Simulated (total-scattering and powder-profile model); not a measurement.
# Preferred orientation in the powder pattern of BiB₃O₆

BiB₃O₆, orthorhombic, space group Pca2₁ (No. 29); a = 18.445 Å, b = 4.456 Å and c = 4.285 Å (computed by DFT). The lines were simulated for X-rays of 0.4138 Å, once for crystallites that point in all directions alike and once for a sample with a preferred orientation. Lines that stand closer than their width are drawn as one, and each pattern is scaled to its own strongest.

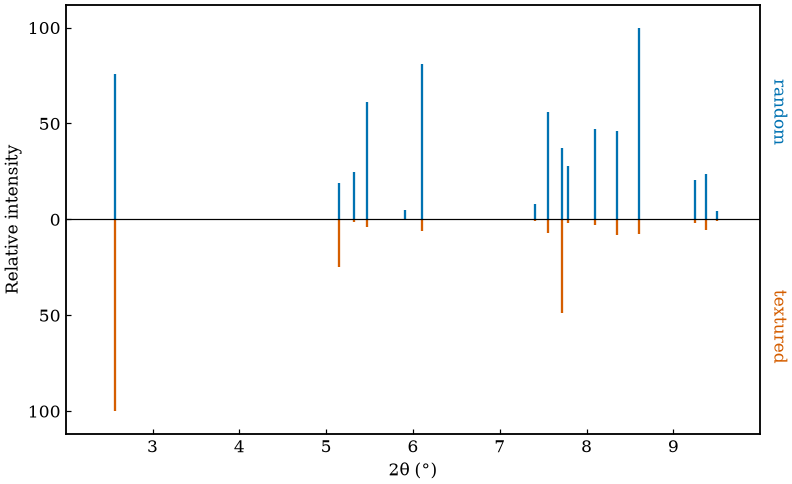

(311) at 8.6° changes most, from 100 % to 8 % of the strongest peak. The texture follows the March–Dollase function with parameter 0.5, under 1: crystallites lie mostly with (100) planes parallel to the sample's surface, as plates do, and reflections of planes near to them gain. Positions don't change, so such a pattern still fits the lattice but not the intensities that the structure alone would give. Whether BiB₃O₆ takes this structure at room conditions isn't tested here.
